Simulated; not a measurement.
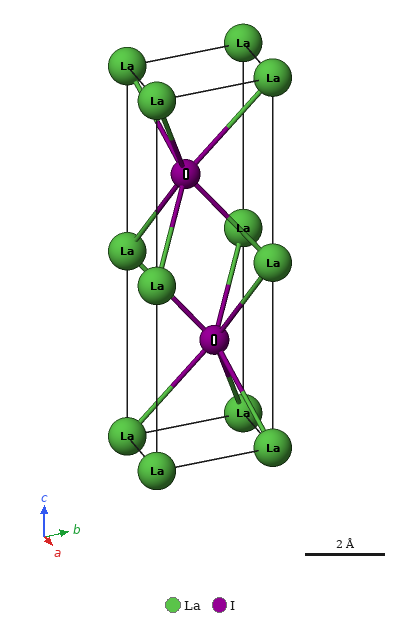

**Figure 1.** The structure (ball-and-stick view of the cell of the calculation, seen slightly off an axis). An atom can appear more than once, as a periodic image.

# LaI: single-point calculation

System: LaI (P6₃/mmc, 4 atoms in the cell).
Method: DFT, r2SCAN, plane waves, PAW, no spin polarisation.

The structure derives from an entry of the Crystallography Open Database.

The input:
```yaml
crystal:
  lattice:
    - [3.9292016309, -7.886745212179e-11, 0.0]
    - [-1.964600815382, 3.40278842899, 0.0]
    - [0.0, 0.0, 9.7120008381]
  atoms:
    - { symbol: La, position: [0.0, 0.0, 0.0] }
    - { symbol: La, position: [0.0, 0.0, 0.5] }
    - { symbol: I, position: [0.3333333333333, 0.6666666666667, 0.25] }
    - { symbol: I, position: [0.6666666666667, 0.3333333333333, 0.75] }
basis:
  ecutwfc: "250 eV"
  ecutrho_ratio: 4
kpoints:
  mp_grid: { grid: [10, 10, 4] }
hamiltonian:
  xc: r2scan
scf:
  occupations: { method: gaussian, width: 0.05 }
output:
  forces: true
  stress: true
```

Machine: 4 threads of Intel Xeon @ 2.50GHz (Skylake/Cascade Lake), 12 GiB of memory available, shared host.

Run as:
```bash
dft run input.yaml --threads 4 --pin off --max-ram 9216MiB --backend cpu --events-out ev --progress --plain --runs-dir out
```

Output:
```
Warning: basis.ecutwfc = 250 eV is below the records' recommended 500 eV, and the density's cutoff is lower with it unless basis.ecutrho_ratio is high enough to keep the records' density cutoff: compare with a run at a higher cutoff
Warning: basis.ecutrho_ratio = 4 (ecutrho = 1000 eV) is below the records' recommended 2000 eV
Engine: dft, x86_64-unknown-linux-gnu
Pseudopotentials: kind: paw
Pseudopotential: La, paw, valence charge 11, recommended cutoff 500 eV (meta_gga), La.paw
Pseudopotential: I, paw, valence charge 17, recommended cutoff 500 eV (meta_gga), I.paw
Functional definition: r2SCAN
  parameter k0 = 0.174
  parameter k1 = 0.065
  parameter a1 = 4.9479
  exchange = r2scan_x(k0 = k0, k1 = k1, a1 = a1)
  correlation = r2scan_c
Crystal: 4 atoms, lattice volume = 129.852 Å³
Basis set: ecut = 250 eV, 1165 PW (Γ), exchange–correlation on 96×96×216 points (64 copies of the dense FFT grid, shifted against one another)
Bands: 32, of which v1, the nominal top of the filled ones, is band 28 counted from 1 (27 counted from 0)
Symmetry: 24 space group operations
Space group: P63/mmc (ITA 194), of the structure as read, at distance tolerance 5.1e-5 Å
k-points: 42 of 400
Non-local potential: La, projectors of the file, l = 0: 3, l = 1: 2, l = 2: 2, l = 3: 3
Non-local potential: I, projectors of the file, l = 0: 2, l = 1: 2, l = 2: 2, l = 3: 2
PAW form: soft (Blöchl's): semilocal exchange-correlation on the pseudo side does not see the compensation charge
PAW frozen core: La, regenerated for the run's functional (the file was generated under x = pbe(κ = 0.804, μ = 0.2195149727645171), c = pbe(β = 0.06672455060314922))
PAW frozen core: I, regenerated for the run's functional (the file was generated under x = pbe(κ = 0.804, μ = 0.2195149727645171), c = pbe(β = 0.06672455060314922))
PAW one-centre angular grid: La, 974 points (default); XC on 160 Gauss nodes
PAW one-centre angular grid: I, 590 points (default); XC on 160 Gauss nodes
Initial density: superposition of atomic densities (neutral atoms: chi_scale 0, normalization atom), corrected by the library's trained network
Initial wavefunctions: pseudopotential atomic-orbital guess
Functional: x = r2scan, c = r2scan; τ floored in thin density (d = 2e-4 eV/Å³)
SCF iter   1: F=—  HF=-27587.638047 eV  |F-HF|=—  |Δ(HF+E_count)|=         —  Δρ=1.21e-2  dr2=1.75e-1  dr2_τ=2.60e-2  ethr=1.77e-3  ⟨swp⟩=10.0  Hψ=6424  notcnv=0
preconditioner: auto → Resta (q_TF=auto, 2.371 Å⁻¹)  ε∞=6.6  [insulator: Δε(μ)=0.059 eV  Ē_g=5.498 eV  σ=0.050 eV  W_gap=0.53  n_scr=36 (ndim 8)  ℏωp=13.0 eV  f_vac=0.000  D(μ)=1.25/eV (n_scr^D=4)  ε∞_Penn≈6.6]
SCF iter   2: F=—  HF=-27587.740988 eV  |F-HF|=—  |Δ(HF+E_count)|=   1.03e-1  Δρ=5.77e-3  dr2=4.79e-2  dr2_τ=8.86e-4  ethr=3.12e-4  ⟨swp⟩=5.8  Hψ=3472  notcnv=0
SCF iter   3: F=—  HF=-27587.728835 eV  |F-HF|=—  |Δ(HF+E_count)|=   1.22e-2  Δρ=8.22e-4  dr2=1.11e-3  dr2_τ=4.68e-5  ethr=8.56e-5  ⟨swp⟩=5.6  Hψ=2762  notcnv=0  defer=1
SCF iter   4: F=—  HF=-27587.729401 eV  |F-HF|=—  |Δ(HF+E_count)|=   5.67e-4  Δρ=2.64e-4  dr2=9.72e-5  dr2_τ=3.79e-6  ethr=1.98e-6  ⟨swp⟩=2.9  Hψ=2454  notcnv=0
SCF iter   5: F=—  HF=-27587.729472 eV  |F-HF|=—  |Δ(HF+E_count)|=   7.05e-5  Δρ=8.04e-5  dr2=1.19e-5  dr2_τ=1.09e-7  ethr=1.74e-7  ⟨swp⟩=2.0  Hψ=2027  notcnv=0
SCF iter   6: F=—  HF=-27587.729482 eV  |F-HF|=—  |Δ(HF+E_count)|=   9.76e-6  Δρ=1.80e-5  dr2=6.67e-7  dr2_τ=1.45e-8  ethr=2.13e-8  ⟨swp⟩=2.7  Hψ=2071  notcnv=0
SCF iter   7: F=-27587.729482 eV  HF=-27587.729482 eV  |F-HF|=1.92e-8  |Δ(HF+E_count)|=   3.65e-7  Δρ=5.14e-6  dr2=4.97e-8  dr2_τ=1.31e-9  ethr=2.32e-10  ⟨swp⟩=6.1  Hψ=5267  notcnv=0
SCF 1 converged in 7 iterations: F = -27587.729482 eV  dr2 = 4.97e-8
  greatest PAW one-centre occupation: 1.004 electrons in one spin orbital (limit 2), on the I atom at site 3 (counted from 0), in its partial waves of l = 2
```

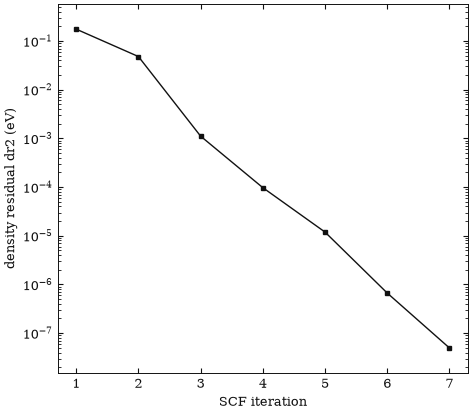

**Figure 2.** Convergence of the self-consistent field: density residual dr2 against the SCF iteration. The residual falls at every step.

```
SCF converged after 7 iterations
Free energy (F): -27587.729482 eV
Harris-Foulkes:  -27587.729482 eV  (|F-HF|=1.92e-8)
Internal energy: -27587.727894 eV  (E = F + TS)
E sigma→0 (E₀):  -27587.728688 eV
Entropy (-TS):   -0.001588 eV (-0.397 meV/atom)
Fermi energy:    12.461902 eV
--- Per-component energies (eV) ---
  E_band       = -756.492559
  E_kinetic    = 776.477052
  E_local      = -4231.040108  (includes V_loc(G=0)·N_el)
  E_nonlocal   = 0.103914
  E_hartree    = 2127.842702
  E_xc         = -509.530975
  E_vxc        = -604.327064  (∫ρ·V_xc dr)
  E_paw        = -20552.692594  (= ΣΔE_a)
  E_vpaw       = -985.806884  (= ΣTr[D̂ρ^β])
  E_aug_tail   = 0.009148  (compensation charges beyond the density's cutoff)
  E_vtau       = 32.403829  (kinetic-family band-sum trace: ∫τ·v_τ [+ j·A + Jᵃ·Aᵃ] dr)
  E_ewald      = -5199.180164
  E_core_change = 0.283131  (= ΣΔE_core)
  E_smearing   = -0.001588  (= −TS)
  E_closure    = -0.000000  (closes the sum)
  Σ components = -27587.729482   (vs F -27587.729482, Δ=0.00e0)
--- Forces (eV/Å), atoms counted from 1 ---
  atom   1  La    -0.00000000    -0.00000000     0.00000000
  atom   2  La     0.00000000     0.00000000     0.00000000
  atom   3  I     -0.00000000     0.00000000     0.00000000
  atom   4  I      0.00000000     0.00000000     0.00000000
  max |Σ_I F_I| component: 9.25e-18 eV/Å
--- Stress (GPa, compression-positive) ---
        1.607454       0.000000       0.000000
        0.000000       1.607454       0.000000
        0.000000       0.000000       1.470948
  P = ⅓ Tr σ = 1.5620 GPa (15.620 kbar)
```

Summary:

```json
{"quantity": "outcome", "value": "converged"}
{"quantity": "space group (tolerance 0.01 Å)", "value": "P6₃/mmc (194)"}
{"quantity": "electrons treated", "value": "56"}
{"quantity": "free energy", "value": "−27587.7295 eV"}
{"quantity": "Fermi energy", "value": "12.462 eV"}
{"quantity": "pressure", "value": "1.56 GPa"}
{"quantity": "largest force (length of the vector)", "value": "under 0.001 eV/Å"}
{"quantity": "wall time", "value": "3.9 s (CPU time 14 s)"}
{"quantity": "peak memory", "value": "0.6 GiB"}
```

Remarks:

Settings chosen away from the usual ones: basis.ecutwfc = "250 eV". These settings are looser than, or depart from, a standard set-up, so the numbers are not reference values for this system. Warnings of the run: the cutoff is below the recommended one.
